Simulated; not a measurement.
# Phonon calculation, with input and output: Ba₂NCl

System: Ba₂NCl (4 atoms in the cell).
Method: DFT, r2SCAN, PAW with the program's default frozen-core files, scalar-relativistic; harmonic phonons by finite displacements, no spin polarisation.

The structure derives from a Materials Project entry. It belongs to a series of runs on one base structure; here: zone-centre phonons by PAW under -2 GPa.

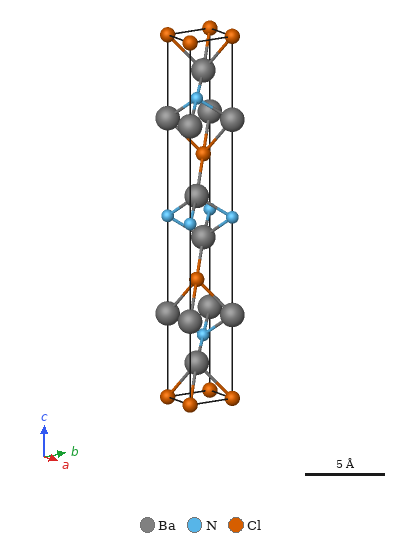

**Figure 1.** The input geometry (ball-and-stick view of the cell 3 times as large as that of the calculation, set on its symmetry axes, seen slightly off an axis). An atom can appear more than once, as a periodic image.

### Input file
```yaml
crystal:
  lattice:
    - [2.08791054162, 1.20545571325, 7.74311047366]
    - [-2.08791054162, 1.20545571325, 7.74311047366]
    - [0.0, -2.41091142649, 7.74311047366]
  atoms:
    - { symbol: Ba, position: [0.230325277819, 0.230325277819, 0.230325277819] }
    - { symbol: Ba, position: [0.769674722181, 0.769674722181, 0.769674722181] }
    - { symbol: "N", position: [0.5, 0.5, 0.5] }
    - { symbol: Cl, position: [0.0, 0.0, 0.0] }
kpoints:
  mp_grid: { grid: [6, 6, 6] }
scf:
  occupations: { method: fixed }
hamiltonian:
  xc: r2scan
  pseudopotentials: { kind: paw }
phonons:
  supercell: [1, 1, 1]
```

Machine: 1 thread of Arm Neoverse V1, 24 GiB of memory available, shared host.

Launched with:
```bash
dft run input.yaml --threads 1 --pin off --max-ram 3072MiB --backend cpu --events-out ev --progress --plain --runs-dir out
```

### What the program printed
```
Engine: dft, aarch64-unknown-linux-gnu
Pseudopotentials: kind: paw
Pseudopotential: Ba, paw, valence charge 10, recommended cutoff 500 eV (meta_gga), Ba.paw
Pseudopotential: N, paw, valence charge 5, recommended cutoff 500 eV (meta_gga), N.paw
Pseudopotential: Cl, paw, valence charge 7, recommended cutoff 500 eV (meta_gga), Cl.paw
Functional definition: r2SCAN
  parameter k0 = 0.174
  parameter k1 = 0.065
  parameter a1 = 4.9479
  exchange = r2scan_x(k0 = k0, k1 = k1, a1 = a1)
  correlation = r2scan_c
Crystal: 4 atoms, lattice volume = 116.931 Å³
Basis set: ecut = 500 eV, 2993 PW (Γ), exchange–correlation on 360×360×360 points (216 copies of the dense FFT grid, shifted against one another)
Bands: 20, of which v1, the nominal top of the filled ones, is band 16 counted from 1 (15 counted from 0)
Symmetry: 12 space group operations
k-points: 32 of 216
Non-local potential: Ba, projectors of the file, l = 0: 3, l = 1: 2, l = 2: 2, l = 3: 2
Non-local potential: N, projectors of the file, l = 0: 2, l = 1: 2, l = 2: 1
Non-local potential: Cl, projectors of the file, l = 0: 2, l = 1: 2, l = 2: 2
PAW form: soft (Blöchl's): semilocal exchange-correlation on the pseudo side does not see the compensation charge
PAW frozen core: Ba, regenerated for the run's functional (the file was generated under x = pbe(κ = 0.804, μ = 0.2195149727645171), c = pbe(β = 0.06672455060314922))
PAW frozen core: N, regenerated for the run's functional (the file was generated under x = pbe(κ = 0.804, μ = 0.2195149727645171), c = pbe(β = 0.06672455060314922))
PAW frozen core: Cl, regenerated for the run's functional (the file was generated under x = pbe(κ = 0.804, μ = 0.2195149727645171), c = pbe(β = 0.06672455060314922))
PAW one-centre angular grid: Ba, 302 points (default); XC on 160 Gauss nodes
PAW one-centre angular grid: N, 302 points (default); XC on 160 Gauss nodes
PAW one-centre angular grid: Cl, 302 points (default); XC on 160 Gauss nodes
Initial density: superposition of atomic densities (neutral atoms: chi_scale 0, normalization atom), corrected by the library's trained network
Initial wavefunctions: pseudopotential atomic-orbital guess
Functional: x = r2scan, c = r2scan; τ floored in thin density (d = 2e-4 eV/Å³)
SCF iter   1: F=—  HF=-13403.457949 eV  |F-HF|=—  |Δ(HF+E_count)|=         —  Δρ=6.78e-3  dr2=9.72e-2  dr2_τ=5.36e-2  ethr=1.77e-3  ⟨swp⟩=5.0  Hψ=2977  notcnv=0  defer=49
preconditioner: auto → Resta (q_TF=auto, 2.198 Å⁻¹)  ε∞=3.3  [insulator: Δε(μ)=1.553 eV  Ē_g=12.072 eV  n_scr=22 (ndim 8)  ℏωp=18.2 eV  f_vac=0.020  ε∞_Penn≈3.3]
SCF iter   2: F=—  HF=-13403.589209 eV  |F-HF|=—  |Δ(HF+E_count)|=   1.31e-1  Δρ=4.65e-3  dr2=1.84e-2  dr2_τ=5.13e-3  ethr=3.04e-4  ⟨swp⟩=2.7  Hψ=1395  notcnv=0  defer=62
SCF iter   3: F=—  HF=-13403.586746 eV  |F-HF|=—  |Δ(HF+E_count)|=   2.46e-3  Δρ=1.79e-3  dr2=4.71e-3  dr2_τ=3.73e-4  ethr=5.76e-5  ⟨swp⟩=2.1  Hψ=932  notcnv=0  defer=64
SCF iter   4: F=—  HF=-13403.586020 eV  |F-HF|=—  |Δ(HF+E_count)|=   7.25e-4  Δρ=6.96e-4  dr2=5.58e-4  dr2_τ=2.95e-5  ethr=1.47e-5  ⟨swp⟩=3.3  Hψ=1042  notcnv=0  defer=64
SCF iter   5: F=—  HF=-13403.585953 eV  |F-HF|=—  |Δ(HF+E_count)|=   6.75e-5  Δρ=1.73e-4  dr2=4.82e-5  dr2_τ=1.90e-6  ethr=1.74e-6  ⟨swp⟩=2.9  Hψ=1195  notcnv=0  defer=64
SCF iter   6: F=—  HF=-13403.585955 eV  |F-HF|=—  |Δ(HF+E_count)|=   2.12e-6  Δρ=2.94e-5  dr2=2.43e-6  dr2_τ=1.17e-7  ethr=1.51e-7  ⟨swp⟩=2.8  Hψ=1258  notcnv=0  defer=41
SCF iter   7: F=—  HF=-13403.586011 eV  |F-HF|=—  |Δ(HF+E_count)|=   5.63e-5  Δρ=6.13e-6  dr2=8.21e-8  dr2_τ=5.33e-9  ethr=7.61e-9  ⟨swp⟩=2.2  Hψ=1005  notcnv=0  defer=12
SCF iter   8: F=—  HF=-13403.586011 eV  |F-HF|=—  |Δ(HF+E_count)|=   3.05e-8  Δρ=1.55e-6  dr2=2.86e-9  dr2_τ=1.77e-10  ethr=2.56e-10  ⟨swp⟩=2.0  Hψ=992  notcnv=0  defer=12
SCF iter   9: F=—  HF=-13403.586011 eV  |F-HF|=—  |Δ(HF+E_count)|=   2.66e-9  Δρ=2.25e-7  dr2=6.55e-11  dr2_τ=3.16e-12  ethr=8.94e-12  ⟨swp⟩=2.0  Hψ=1097  notcnv=0  defer=12
SCF iter  10: F=-13403.586011 eV  HF=-13403.586011 eV  |F-HF|=3.64e-12  |Δ(HF+E_count)|=  5.28e-11  Δρ=3.19e-8  dr2=1.72e-12  dr2_τ=8.64e-14  ethr=1.00e-12  ⟨swp⟩=7.7  Hψ=3632  notcnv=0
SCF 1 converged in 10 iterations: F = -13403.586011 eV  dr2 = 1.72e-12
  greatest PAW one-centre occupation: 0.949 electrons in one spin orbital (limit 2), on the Ba atom at site 1 (counted from 0), in its partial waves of l = 0
Initial density: handed on by an earlier stage of this run
Initial wavefunctions: those handed on with the density
iter 1 solved again at ethr=1.00e-12 eV; its pass at ethr=3.10e-3 eV (dr2=5.16e-12 eV) is discarded
SCF iter   1: F=—  HF=-13403.586011 eV  |F-HF|=—  |Δ(HF+E_count)|=         —  Δρ=3.21e-8  dr2=1.75e-12  dr2_τ=8.91e-14  ethr=1.00e-12  ⟨swp⟩=2.8  Hψ=3014  notcnv=0
preconditioner: auto → Resta (q_TF=auto, 2.198 Å⁻¹)  ε∞=3.3  [insulator: Δε(μ)=1.379 eV  Ē_g=11.998 eV  n_scr=22 (ndim 8)  ℏωp=18.2 eV  f_vac=0.016  ε∞_Penn≈3.3]
SCF iter   2: F=-13403.586011 eV  HF=-13403.586011 eV  |F-HF|=1.46e-11  |Δ(HF+E_count)|=  7.28e-12  Δρ=2.06e-8  dr2=6.20e-13  dr2_τ=4.57e-14  ethr=1.00e-12  ⟨swp⟩=3.1  Hψ=1705  notcnv=0
SCF 2 converged in 2 iterations: F = -13403.586011 eV  dr2 = 6.20e-13
Symmetry: 2 space group operations
k-points: 68 of 216 (time reversal used)
iter 1 solved again at ethr=3.77e-9 eV; its pass at ethr=3.10e-3 eV (dr2=1.21e-6 eV) is discarded
SCF iter   1: F=—  HF=-13403.586006 eV  |F-HF|=—  |Δ(HF+E_count)|=         —  Δρ=2.36e-5  dr2=1.58e-6  dr2_τ=5.09e-8  ethr=3.77e-9  ⟨swp⟩=3.0  Hψ=6596  notcnv=0  defer=68
SCF iter   2: F=—  HF=-13403.586007 eV  |F-HF|=—  |Δ(HF+E_count)|=   8.64e-7  Δρ=1.20e-5  dr2=3.10e-7  dr2_τ=7.32e-9  ethr=3.77e-9  ⟨swp⟩=2.6  Hψ=2385  notcnv=0  defer=72
SCF iter   3: F=—  HF=-13403.586007 eV  |F-HF|=—  |Δ(HF+E_count)|=   7.67e-8  Δρ=4.05e-6  dr2=2.47e-8  dr2_τ=7.36e-10  ethr=9.70e-10  ⟨swp⟩=2.0  Hψ=1756  notcnv=0  defer=72
SCF iter   4: F=—  HF=-13403.586007 eV  |F-HF|=—  |Δ(HF+E_count)|=   2.96e-8  Δρ=5.47e-7  dr2=4.66e-10  dr2_τ=6.62e-11  ethr=7.71e-11  ⟨swp⟩=2.0  Hψ=2277  notcnv=0  defer=72
SCF iter   5: F=—  HF=-13403.586007 eV  |F-HF|=—  |Δ(HF+E_count)|=  3.26e-10  Δρ=1.65e-7  dr2=2.57e-11  dr2_τ=2.30e-12  ethr=1.46e-12  ⟨swp⟩=2.0  Hψ=2305  notcnv=0  defer=72
SCF iter   6: F=—  HF=-13403.586007 eV  |F-HF|=—  |Δ(HF+E_count)|=  3.09e-11  Δρ=2.06e-7  dr2=6.87e-11  dr2_τ=6.35e-12  ethr=1.00e-12  ⟨swp⟩=6.2  Hψ=6403  notcnv=0
SCF iter   7: F=-13403.586007 eV  HF=-13403.586007 eV  |F-HF|=1.82e-12  |Δ(HF+E_count)|=  1.09e-11  Δρ=2.37e-8  dr2=8.53e-13  dr2_τ=7.15e-14  ethr=1.00e-12  ⟨swp⟩=4.8  Hψ=6400  notcnv=0
SCF 3 converged in 7 iterations: F = -13403.586007 eV  dr2 = 8.53e-13
  greatest PAW one-centre occupation: 0.949 electrons in one spin orbital (limit 2), on the Ba atom at site 0 (counted from 0), in its partial waves of l = 0
iter 1 solved again at ethr=1.58e-8 eV; its pass at ethr=3.10e-3 eV (dr2=5.05e-6 eV) is discarded
SCF iter   1: F=—  HF=-13403.585945 eV  |F-HF|=—  |Δ(HF+E_count)|=         —  Δρ=5.79e-5  dr2=5.78e-6  dr2_τ=1.67e-7  ethr=1.58e-8  ⟨swp⟩=3.0  Hψ=6554  notcnv=0  defer=102
SCF iter   2: F=—  HF=-13403.585949 eV  |F-HF|=—  |Δ(HF+E_count)|=   3.83e-6  Δρ=2.97e-5  dr2=1.31e-6  dr2_τ=1.94e-8  ethr=1.58e-8  ⟨swp⟩=2.0  Hψ=1564  notcnv=0  defer=68
SCF iter   3: F=—  HF=-13403.586004 eV  |F-HF|=—  |Δ(HF+E_count)|=   5.44e-5  Δρ=7.24e-6  dr2=7.99e-8  dr2_τ=1.73e-9  ethr=4.09e-9  ⟨swp⟩=2.0  Hψ=2184  notcnv=0  defer=39
SCF iter   4: F=—  HF=-13403.586004 eV  |F-HF|=—  |Δ(HF+E_count)|=   4.82e-8  Δρ=2.37e-6  dr2=8.38e-9  dr2_τ=2.19e-10  ethr=2.50e-10  ⟨swp⟩=2.3  Hψ=1989  notcnv=0  defer=39
SCF iter   5: F=—  HF=-13403.586004 eV  |F-HF|=—  |Δ(HF+E_count)|=   5.78e-9  Δρ=1.29e-6  dr2=2.61e-9  dr2_τ=2.52e-10  ethr=2.62e-11  ⟨swp⟩=2.0  Hψ=2244  notcnv=0  defer=39
SCF iter   6: F=—  HF=-13403.586004 eV  |F-HF|=—  |Δ(HF+E_count)|=  3.71e-10  Δρ=4.78e-7  dr2=3.27e-10  dr2_τ=3.76e-11  ethr=8.15e-12  ⟨swp⟩=2.0  Hψ=1836  notcnv=0  defer=39
SCF iter   7: F=—  HF=-13403.586004 eV  |F-HF|=—  |Δ(HF+E_count)|=  3.09e-11  Δρ=1.09e-7  dr2=1.36e-11  dr2_τ=4.94e-13  ethr=1.02e-12  ⟨swp⟩=2.0  Hψ=1788  notcnv=0  defer=39
SCF iter   8: F=-13403.586004 eV  HF=-13403.586004 eV  |F-HF|=1.82e-12  |Δ(HF+E_count)|=  1.82e-12  Δρ=1.68e-8  dr2=3.79e-13  dr2_τ=9.75e-15  ethr=1.00e-12  ⟨swp⟩=5.5  Hψ=5756  notcnv=0
SCF 4 converged in 8 iterations: F = -13403.586004 eV  dr2 = 3.79e-13
iter 1 solved again at ethr=2.65e-8 eV; its pass at ethr=3.10e-3 eV (dr2=8.47e-6 eV) is discarded
SCF iter   1: F=—  HF=-13403.585949 eV  |F-HF|=—  |Δ(HF+E_count)|=         —  Δρ=6.64e-5  dr2=7.42e-6  dr2_τ=3.56e-7  ethr=2.65e-8  ⟨swp⟩=3.0  Hψ=7460  notcnv=0  defer=136
preconditioner: auto → Resta (q_TF=auto, 2.198 Å⁻¹)  ε∞=3.3  [insulator: Δε(μ)=1.375 eV  Ē_g=11.998 eV  n_scr=22 (ndim 8)  ℏωp=18.2 eV  f_vac=0.016  ε∞_Penn≈3.3]
SCF iter   2: F=—  HF=-13403.585947 eV  |F-HF|=—  |Δ(HF+E_count)|=   2.20e-6  Δρ=3.87e-5  dr2=1.81e-6  dr2_τ=3.64e-7  ethr=2.32e-8  ⟨swp⟩=2.0  Hψ=1836  notcnv=0  defer=67
SCF iter   3: F=—  HF=-13403.586004 eV  |F-HF|=—  |Δ(HF+E_count)|=   5.70e-5  Δρ=1.71e-5  dr2=3.98e-7  dr2_τ=2.89e-8  ethr=5.65e-9  ⟨swp⟩=2.0  Hψ=1836  notcnv=0  defer=33
SCF iter   4: F=—  HF=-13403.586004 eV  |F-HF|=—  |Δ(HF+E_count)|=   5.01e-8  Δρ=6.72e-6  dr2=6.89e-8  dr2_τ=9.81e-10  ethr=1.24e-9  ⟨swp⟩=2.0  Hψ=1534  notcnv=0  defer=33
SCF iter   5: F=—  HF=-13403.586004 eV  |F-HF|=—  |Δ(HF+E_count)|=   2.48e-8  Δρ=1.51e-6  dr2=3.82e-9  dr2_τ=8.73e-11  ethr=2.15e-10  ⟨swp⟩=2.6  Hψ=2123  notcnv=0  defer=33
SCF iter   6: F=—  HF=-13403.586004 eV  |F-HF|=—  |Δ(HF+E_count)|=   1.36e-9  Δρ=1.92e-7  dr2=5.49e-11  dr2_τ=3.76e-12  ethr=1.19e-11  ⟨swp⟩=2.8  Hψ=2317  notcnv=0  defer=33
SCF iter   7: F=-13403.586004 eV  HF=-13403.586004 eV  |F-HF|=5.46e-12  |Δ(HF+E_count)|=  3.27e-11  Δρ=3.09e-8  dr2=1.55e-12  dr2_τ=1.09e-13  ethr=1.00e-12  ⟨swp⟩=6.0  Hψ=6429  notcnv=0
SCF 5 converged in 7 iterations: F = -13403.586004 eV  dr2 = 1.55e-12
iter 1 solved again at ethr=1.16e-12 eV; its pass at ethr=3.10e-3 eV (dr2=3.70e-10 eV) is discarded
SCF iter   1: F=—  HF=-13403.586001 eV  |F-HF|=—  |Δ(HF+E_count)|=         —  Δρ=6.49e-7  dr2=2.41e-10  dr2_τ=2.70e-9  ethr=1.16e-12  ⟨swp⟩=3.1  Hψ=7447  notcnv=0  defer=71
SCF iter   2: F=—  HF=-13403.586001 eV  |F-HF|=—  |Δ(HF+E_count)|=   3.56e-9  Δρ=3.65e-7  dr2=7.42e-11  dr2_τ=1.96e-11  ethr=1.00e-12  ⟨swp⟩=2.0  Hψ=2444  notcnv=0  defer=71
SCF iter   3: F=—  HF=-13403.586001 eV  |F-HF|=—  |Δ(HF+E_count)|=  3.82e-11  Δρ=1.77e-7  dr2=3.62e-11  dr2_τ=5.00e-12  ethr=1.00e-12  ⟨swp⟩=2.0  Hψ=1493  notcnv=0  defer=71
SCF iter   4: F=-13403.586001 eV  HF=-13403.586001 eV  |F-HF|=1.82e-12  |Δ(HF+E_count)|=  3.64e-12  Δρ=3.73e-8  dr2=2.62e-12  dr2_τ=1.64e-12  ethr=1.00e-12  ⟨swp⟩=5.0  Hψ=6234  notcnv=0
SCF 6 converged in 4 iterations: F = -13403.586001 eV  dr2 = 2.62e-12
SCF converged after 2 iterations
Free energy (F): -13403.586011 eV
Harris-Foulkes:  -13403.586011 eV  (|F-HF|=1.46e-11)
Internal energy: -13403.586011 eV  (E = F + TS)
E sigma→0 (E₀):  -13403.586011 eV
Fermi energy:    7.349115 eV
--- Per-component energies (eV) ---
  E_band       = -115.911498
  E_kinetic    = 625.817078
  E_local      = -1054.969913  (includes V_loc(G=0)·N_el)
  E_nonlocal   = 184.900557
  E_hartree    = 350.959112
  E_xc         = -479.011994
  E_vxc        = -516.180625  (∫ρ·V_xc dr)
  E_paw        = -11297.605177  (= ΣΔE_a)
  E_vpaw       = -84.188794  (= ΣTr[D̂ρ^β])
  E_aug_tail   = 0.000051  (compensation charges beyond the density's cutoff)
  E_vtau       = 26.791926  (kinetic-family band-sum trace: ∫τ·v_τ [+ j·A + Jᵃ·Aᵃ] dr)
  E_ewald      = -1733.650587
  E_core_change = -0.025140  (= ΣΔE_core)
  E_smearing   = -0.000000  (= −TS)
  E_closure    = 0.000000  (closes the sum)
  Σ components = -13403.586011   (vs F -13403.586011, Δ=0.00e0)
--- Forces (eV/Å), atoms counted from 1 ---
  atom   1  Ba    -0.00000000     0.00000000     0.00122623
  atom   2  Ba     0.00000000    -0.00000000    -0.00122623
  atom   3  N     -0.00000000     0.00000000     0.00000000
  atom   4  Cl    -0.00000000     0.00000000    -0.00000000
  max |Σ_I F_I| component: 1.26e-29 eV/Å
--- Band table (eV; the first three rows and the last of 32) ---
  k-point 0: bands = ["-20.6574", "-20.5092", "-9.5118", "-6.3852", "-5.1698", "-5.1698", "-5.1506", "-5.0550", "-5.0550", "-3.3164", "2.5943", "3.3015", "3.3015", "6.2432", "6.7474", "6.7474", "9.3964", "10.4358", "10.9590", "10.9590"]
  k-point 1: bands = ["-20.6295", "-20.4995", "-9.4730", "-6.4385", "-5.4606", "-5.2441", "-5.1627", "-5.0967", "-5.0698", "-3.2653", "2.6246", "3.0568", "3.2555", "6.4553", "6.6884", "6.8306", "9.9555", "10.2511", "10.9455", "11.4482"]
  k-point 2: bands = ["-20.5680", "-20.4851", "-9.4010", "-6.5709", "-5.8236", "-5.3689", "-5.2945", "-5.1555", "-5.1188", "-3.2571", "2.5840", "2.6857", "3.1622", "6.5293", "6.9650", "7.1476", "9.4117", "10.7649", "11.1442", "11.5961"]
  k-point 31: bands = ["-20.6533", "-20.5135", "-9.4944", "-6.5097", "-5.1709", "-5.1709", "-5.0540", "-5.0540", "-4.9817", "-3.3750", "2.5974", "3.3114", "3.3114", "6.0350", "6.6866", "6.6866", "10.2462", "10.5010", "11.0860", "11.2418"]
--- Phonons: 4 displaced members + reference (amplitude 0.0025 Å, Σ member SCF iterations 26) ---
  symmetry images taken by strict's conditions (phonons.symmetry_images: auto; settled by no image being taken that strict refuses)
  ASR residual: 6.861e-4 → 0.000e0 eV/Å²; symmetrization residual: 2.018e-4 eV/Å²
  largest component of a force at the reference: 1.2e-3 eV/Å
  ASR residual per site (eV/Å²): 2.19e-4 2.19e-4 3.43e-4 6.86e-4
  Γ frequencies (cm⁻¹): 0.00 0.00 0.00 59.99 59.99 67.10 67.10 120.46 127.46 127.46 140.37 345.17
  density of states and harmonic sums: on the 17×17×17 q-mesh, interpolated from the force constants of a 1×1×1 supercell (no non-analytic term)
  largest difference from the sums on the solved wave vectors: F 7.21e-1 eV, S 9.80e-4 and C_V 2.58e-4 eV/K
  zero-point energy: 0.077056 eV/cell   skipped modes (ω ≤ 0): 3   left out of the sums: 5.09e-5 of the cell's modes: C_V's classical limit lies that fraction below 3 k_B per atom; for a crystal, a wire or a layer, F and S can be off by more, and a phonons.interpolated_qmesh denser along its periods is the remedy for the sampling
```

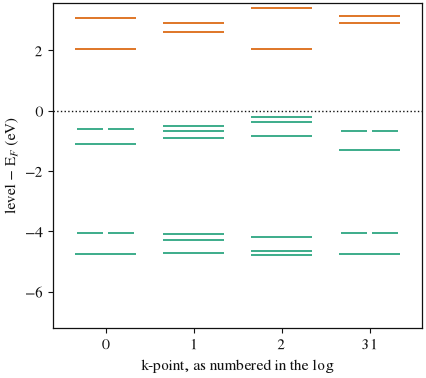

**Figure 2.** Kohn–Sham levels near the Fermi level (dotted) at the few k-points that the log prints; levels within 0.02 eV of each other stand side by side. Among these points the highest filled and lowest empty levels are 2.25 eV apart; the gap on the full mesh, 1.38 eV, has an edge at a point that isn't printed.

### Results in brief

```json
{"quantity": "outcome", "value": "converged"}
{"quantity": "space group (tolerance 0.01 Å)", "value": "R-3m (166)"}
{"quantity": "electrons treated", "value": "32"}
{"quantity": "free energy", "value": "−13403.5860 eV"}
{"quantity": "Fermi energy", "value": "7.349 eV"}
{"quantity": "gap on the k-point mesh", "value": "1.38 eV"}
{"quantity": "largest force (length of the vector)", "value": "0.001 eV/Å"}
{"quantity": "wall time", "value": "8.8 min"}
{"quantity": "peak memory", "value": "2.3 GiB"}
```
